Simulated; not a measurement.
Consider AlNi3, space group Pm-3m.

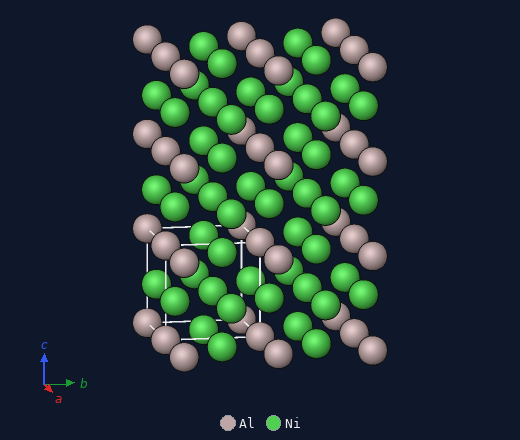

The structure (aluminium light grey, nickel green). 2×2×3 cells are drawn. Some periodic images of atoms are drawn too.

```
Al Ni
1.0
     3.52305    0.00000    0.00000
     0.00000    3.52305    0.00000
     0.00000    0.00000    3.52305
Al Ni
1 3
Direct
  0.00000 0.00000 0.00000
  0.00000 0.50000 0.50000
  0.50000 0.00000 0.50000
  0.50000 0.50000 0.00000
```

Method: PBEsol; plane-wave spin-polarised DFT, collinear, default PAW files, exchange couplings from one run's states. Run with cutoff 420 eV, 10×10×10 k-mesh, Fermi-Dirac occupations, smearing width 0.05 eV, search for lower states off, 12×12×12 mesh for the sums, bands up to c58, starting moments 0 0.2 0.2 0.2 μB. The run is spin-polarised. Functional: PBEsol. Couplings at constrained moments. The cell is a computed entry of a database, at its computed volume; whether it is the phase that this substance takes at low temperature was not checked, so the results belong to this structure alone. The program's own search for lower states was off in the run that this rests on.

Adiabatic magnons with no anisotropy gap and no damping.

Give the magnon branches at this level of theory.

Without anisotropy a common turn of all spins costs nothing, so the lowest branch starts at zero at Γ. The highest branch reaches 387 meV on this path, at X. No branch goes negative on this path.

The magnon branches at the labelled points (meV):

```
point  branch 1  branch 2  branch 3
    Γ       0.0     367.6     367.6
    X     258.9     287.3     386.6
    M     308.1     308.1     334.4
    Γ       0.0     367.6     367.6
    R     260.6     260.6     260.6
    X     258.9     287.3     386.6
    R     260.6     260.6     260.6
```

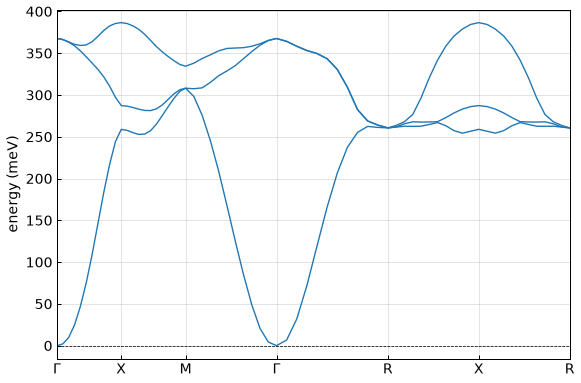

Magnon branches along the path.

Measured cost: 4.9 min on 4 threads of Intel Xeon 6975P-C (Granite Rapids), shared host (SCF, exchange couplings and bands, from a saved state, PBEsol, spin-polarised, AlNi3, 4 atoms, k-mesh 10×10×10, cutoff 420 eV). The earlier runs whose files it reads are not counted.

[Logs and program files are shortened in this print: banners, set-up blocks, solver, clock and traceback lines can be left out without a mark of their own.]

[Logs are printed without paths, hosts, clocks, repeated set-up lines and the standing remarks that a program may print on its own settings, such as how far it seeks lower states.]

[Hosts, paths, dates, database ids (printed as entryN), source tags and the programs' standing remarks are cut or masked in the printed files.]

[Where a cell is said to come from a database of computed structures, the database is the Materials Project.]
